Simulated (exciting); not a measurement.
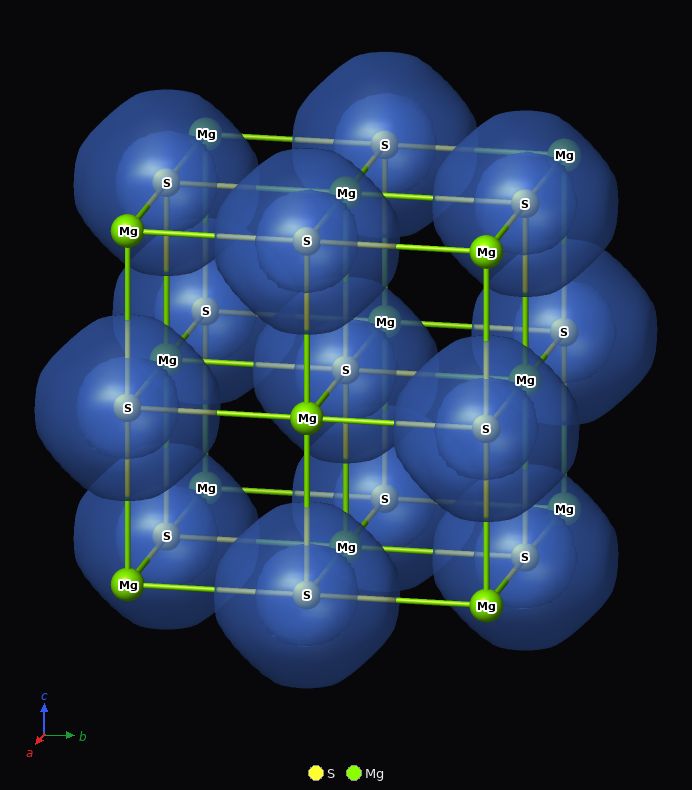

Figure 1: MgS. Isosurface of the electron localisation function at 0.7 (blue), seen slightly off an axis. Only the valence region is drawn (cores and ρ < 0.01 e/Å³ removed). Sticks mark near contacts.

Space group Fm-3m.

Level of theory: Kohn-Sham DFT of a periodic cell, PBE, all-electron LAPW+lo, shipped species files in exciting.

The calculation treats all electrons.

```
S Mg
1.0
     5.20330    0.00000    0.00000
     0.00000    5.20330    0.00000
     0.00000    0.00000    5.20330
S Mg
4 4
Direct
  0.50000 0.00000 0.00000
  0.00000 0.50000 0.00000
  0.00000 0.00000 0.50000
  0.50000 0.50000 0.50000
  0.00000 0.00000 0.00000
  0.50000 0.50000 0.00000
  0.50000 0.00000 0.50000
  0.00000 0.50000 0.50000
```

> What do the ELF domains correspond to?

The surface consists of four regions wrapped around S (the valence shell of each), counted in one cell of 8 atoms. Any copies at cell faces, edges or corners count once.

Values along the shortest contacts:
Mg–S (2.60 Å): the ELF peaks at about 0.85 in the valence shell of S, 1.0 Å from its nucleus, and falls to about 0.05 next to Mg: a largely ionic contact.

> Does the calculation give a band gap?

It is gapped, with a Kohn–Sham gap of 2.9 eV on the k-point mesh (the band edges may lie off the mesh, which would make the gap smaller).

Timing: the PBE single point behind this (2 atoms in its input) took 1.9 min of wall time on one thread of Arm Neoverse N1. The command was `OMP_NUM_THREADS=1 exciting_smp`. The host was shared, so the time is rough.
